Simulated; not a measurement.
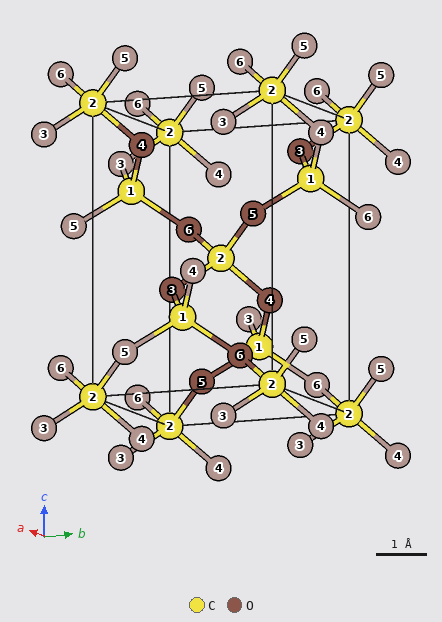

Fig. 1: The input geometry (ball-and-stick view of the cell 2 times as large as that of the calculation, set on its symmetry axes, seen at an oblique angle; neighbours outside the cell are drawn fainter; atoms are numbered from 1 in the order of the input).

CO₂: single-point calculation

- system: CO₂ (I-42d, 6 atoms in the cell)
- method: DFT LDA, scalar-relativistic, plane waves, PAW, no spin polarisation

The structure derives from a Materials Project entry. Figures and captions count atoms from 1; the log counts them from 0 in places.

The input
```yaml
crystal:
  lattice:
    - [-1.974727, 1.974727, 3.014058]
    - [1.974727, -1.974727, 3.014058]
    - [1.974727, 1.974727, -3.014058]
  atoms:
    - { symbol: C, position: [0.75, 0.25, 0.5] }
    - { symbol: C, position: [0.0, 0.0, 0.0] }
    - { symbol: O, position: [0.709798, 0.125, 0.084798] }
    - { symbol: O, position: [0.040202, 0.625, 0.915202] }
    - { symbol: O, position: [0.375, 0.290202, 0.415202] }
    - { symbol: O, position: [0.875, 0.959798, 0.584798] }
basis:
  ecutwfc: 420
kpoints:
  mp_grid: { grid: [6, 6, 6] }
hamiltonian:
  xc: lda
scf:
  occupations: { method: gaussian, width: 0.1 }
output:
  forces: true
  stress: true
  eigenvalues: true
```

Launch command:
```bash
dft run input.yaml --threads 2 --pin off --max-ram 6144MiB --backend cpu --events-out ev --progress --plain --runs-dir out
```

What the program printed
```
Engine: dft, x86_64-unknown-linux-gnu
Pseudopotentials: kind: paw
Pseudopotential: C, paw, valence charge 4, recommended cutoff 420 eV (normal), C.paw
Pseudopotential: O, paw, valence charge 6, recommended cutoff 420 eV (normal), O.paw
Functional definition: SPW92
  exchange = slater_x
  correlation = pw_c
Crystal: 6 atoms, lattice volume = 47.014 Å³
Basis set: ecut = 420 eV, 919 PW (Γ)
Bands: 22, of which v1, the nominal top of the filled ones, is band 16 counted from 1 (15 counted from 0)
Symmetry: 8 space group operations
Space group: I-42d (ITA 122), of the structure as read, at distance tolerance 3.6e-5 Å
k-points: 30 of 216 (time reversal used)
Non-local potential: C, projectors of the file, l = 0: 2, l = 1: 2, l = 2: 1
Non-local potential: O, projectors of the file, l = 0: 2, l = 1: 2, l = 2: 1
PAW form: soft (Blöchl's): semilocal exchange-correlation on the pseudo side does not see the compensation charge
PAW frozen core: C, regenerated for the run's functional, and the local potential with it (the file was generated under x = pbe(κ = 0.804, μ = 0.2195149727645171), c = pbe(β = 0.06672455060314922))
PAW frozen core: O, regenerated for the run's functional, and the local potential with it (the file was generated under x = pbe(κ = 0.804, μ = 0.2195149727645171), c = pbe(β = 0.06672455060314922))
PAW one-centre angular grid: C, 110 points (default); XC on 64 Gauss nodes
PAW one-centre angular grid: O, 110 points (default); XC on 64 Gauss nodes
Initial density: superposition of atomic densities (neutral atoms: chi_scale 0, normalization atom), corrected by the library's trained network
Initial wavefunctions: pseudopotential atomic-orbital guess
Functional: x = slater, c = lda
SCF iter   1: F=—  HF=-2702.994483 eV  |F-HF|=—  |Δ(HF+E_count)|=         —  Δρ=1.08e-2  dr2=4.65e-2  ethr=1.77e-3  ⟨swp⟩=4.9  Hψ=2858  notcnv=0
preconditioner: auto → none  [insulator: Δε(μ)=7.407 eV  Ē_g=18.675 eV  σ=0.100 eV  W_gap=1.00  n_scr=14 (ndim 8)  ℏωp=30.6 eV  f_vac=0.039  D(μ)=0.00/eV (n_scr^D=0)  ε∞_Penn≈3.7]
SCF iter   2: F=—  HF=-2702.979485 eV  |F-HF|=—  |Δ(HF+E_count)|=   1.50e-2  Δρ=3.68e-3  dr2=3.21e-3  ethr=1.45e-4  ⟨swp⟩=2.6  Hψ=1355  notcnv=0  defer=51
SCF iter   3: F=—  HF=-2702.978619 eV  |F-HF|=—  |Δ(HF+E_count)|=   8.66e-4  Δρ=1.63e-3  dr2=7.07e-4  ethr=1.00e-5  ⟨swp⟩=2.5  Hψ=1157  notcnv=0  defer=24
automatic band count: iteration 3 solves 21 bands in place of 22: the levels show a gap, and the empty bands left out lie too high to hold charge; the band table lists the bands solved (type scf.n_extra_bands for more)
SCF iter   4: F=—  HF=-2702.978451 eV  |F-HF|=—  |Δ(HF+E_count)|=   1.68e-4  Δρ=5.08e-4  dr2=2.79e-5  ethr=2.21e-6  ⟨swp⟩=2.2  Hψ=976  notcnv=0  defer=24
SCF iter   5: F=—  HF=-2702.978447 eV  |F-HF|=—  |Δ(HF+E_count)|=   3.12e-6  Δρ=4.25e-5  dr2=2.79e-7  ethr=8.73e-8  ⟨swp⟩=2.0  Hψ=1082  notcnv=0  defer=24
SCF iter   6: F=-2702.978447 eV  HF=-2702.978447 eV  |F-HF|=1.22e-8  |Δ(HF+E_count)|=   3.54e-8  Δρ=8.75e-6  dr2=1.64e-8  ethr=3.13e-10  ⟨swp⟩=8.9  Hψ=3012  notcnv=0
SCF 1 converged in 6 iterations: F = -2702.978447 eV  dr2 = 1.64e-8
  greatest PAW one-centre occupation: 0.858 electrons in one spin orbital (limit 2), on the O atom at site 5 (counted from 0), in its partial waves of l = 0
SCF converged after 6 iterations
Free energy (F): -2702.978447 eV
Harris-Foulkes:  -2702.978447 eV  (|F-HF|=1.22e-8)
Internal energy: -2702.978447 eV  (E = F + TS)
E sigma→0 (E₀):  -2702.978447 eV
Fermi energy:    8.404689 eV
--- Per-component energies (eV) ---
  E_band       = -123.782856
  E_kinetic    = 875.440156
  E_local      = -1769.016923  (includes V_loc(G=0)·N_el)
  E_nonlocal   = 253.686856
  E_hartree    = 582.379224
  E_xc         = -380.662699
  E_vxc        = -485.517012  (∫ρ·V_xc dr)
  E_paw        = -772.819000  (= ΣΔE_a)
  E_vpaw       = -163.148863  (= ΣTr[D̂ρ^β])
  E_aug_tail   = 0.010236  (compensation charges beyond the density's cutoff)
  E_ewald      = -1492.509648
  E_core_change = 0.513351  (= ΣΔE_core)
  E_smearing   = -0.000000  (= −TS)
  E_closure    = -0.000000  (closes the sum)
  Σ components = -2702.978447   (vs F -2702.978447, Δ=0.00e0)
--- Forces (eV/Å), atoms counted from 1 ---
  atom   1  C     -0.00000000     0.00000000     0.00000000
  atom   2  C      0.00000000     0.00000000     0.00000000
  atom   3  O     -0.00000000     0.55159705     0.00000000
  atom   4  O     -0.00000000    -0.55159705    -0.00000000
  atom   5  O     -0.55159705    -0.00000000     0.00000000
  atom   6  O      0.55159705     0.00000000     0.00000000
  max |Σ_I F_I| component: 3.33e-16 eV/Å
--- Stress (GPa, compression-positive) ---
      -13.815047       0.000000       0.000000
        0.000000     -13.815047      -0.000000
        0.000000      -0.000000     -14.500898
  P = ⅓ Tr σ = -14.0437 GPa (-140.437 kbar)
--- Band table (eV; the first three rows and the last of 30) ---
  k-point 0: bands = ["-19.0457", "-13.9249", "-13.9249", "-13.3018", "-9.7728", "-4.9952", "-4.9952", "-3.7527", "0.2180", "1.0830", "2.1880", "3.4808", "3.4808", "3.7823", "3.7823", "4.1951", "12.1347", "13.7311", "13.7311", "13.7390", "16.7522"]
  k-point 1: bands = ["-18.8017", "-14.5505", "-13.9853", "-13.4446", "-9.1475", "-5.3272", "-4.6465", "-3.4580", "-0.0552", "1.5078", "2.3820", "2.9150", "3.5794", "3.6058", "3.7121", "4.0081", "12.3760", "13.7203", "14.0585", "14.2625", "16.6712"]
  k-point 2: bands = ["-18.1026", "-15.7801", "-14.0717", "-13.7690", "-7.9253", "-5.9712", "-3.8471", "-3.0485", "-0.3825", "1.3985", "1.9454", "2.5005", "3.5606", "3.5683", "4.1314", "4.1573", "12.7949", "13.6537", "14.4492", "14.8285", "16.2485"]
  k-point 29: bands = ["-17.0387", "-17.0387", "-14.1977", "-14.1977", "-5.7990", "-5.7990", "-3.7321", "-3.7321", "1.3141", "1.3141", "1.6207", "1.6207", "1.8280", "1.8280", "4.6734", "4.6734", "13.3447", "13.3447", "15.2036", "15.2036", "15.9300"]
```

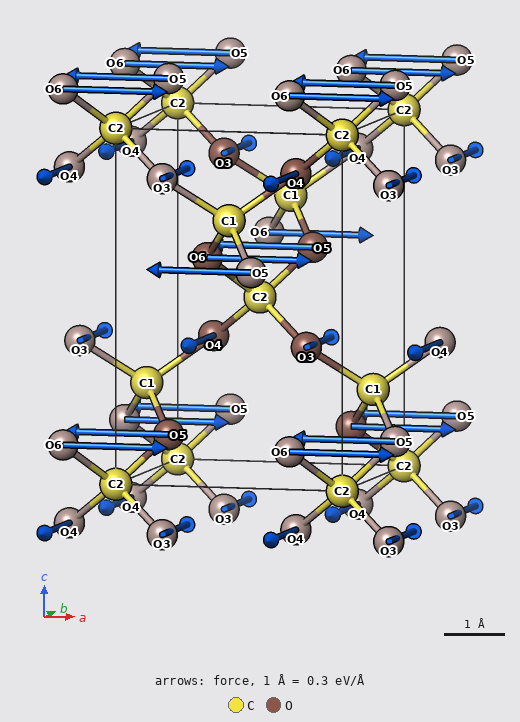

Fig. 2: Forces on the atoms as blue arrows (ball-and-stick view of the cell 2 times as large as that of the calculation, set on its symmetry axes, seen slightly off an axis; neighbours outside the cell are drawn fainter; atoms are numbered from 1 in the order of the input). The largest act on all 4 O atoms (0.55 eV/Å). The geometry is not a stationary point of this energy.

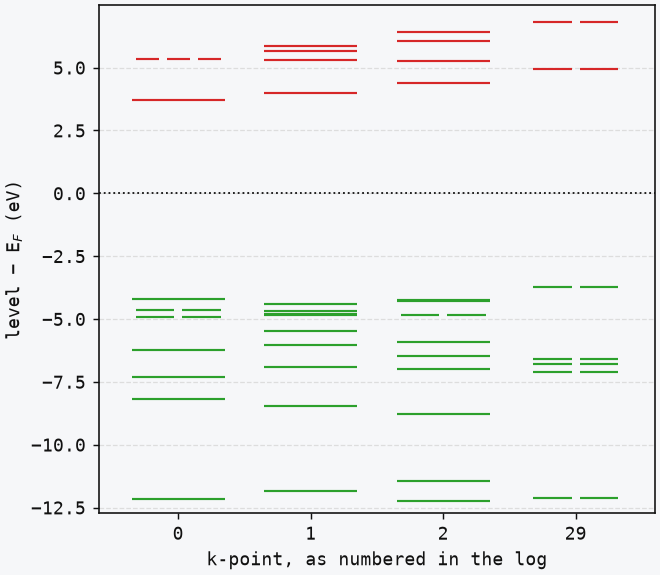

Fig. 3: Kohn–Sham levels near the Fermi level (dotted) at the few k-points that the log prints; levels within 0.02 eV of each other stand side by side. Among these points the highest filled and lowest empty levels are 7.46 eV apart, which is the gap on the mesh.

Key numbers

```tsv
quantity	value
outcome	converged
space group (tolerance 0.01 Å)	I-42d (122)
electrons treated	32
free energy	−2702.9784 eV
Fermi energy	8.405 eV
gap on the k-point mesh	7.46 eV
pressure	−14.04 GPa
largest force (length of the vector)	0.552 eV/Å
hardware	2 threads of Intel Xeon @ 2.50GHz (Skylake/Cascade Lake), 189 GiB of memory available, shared host
wall time	4.8 s (CPU time 5.8 s)
peak memory	0.34 GiB
```

Notes

The cell is under a tension of 14.0 GPa at this level, so it is not at its equilibrium volume.
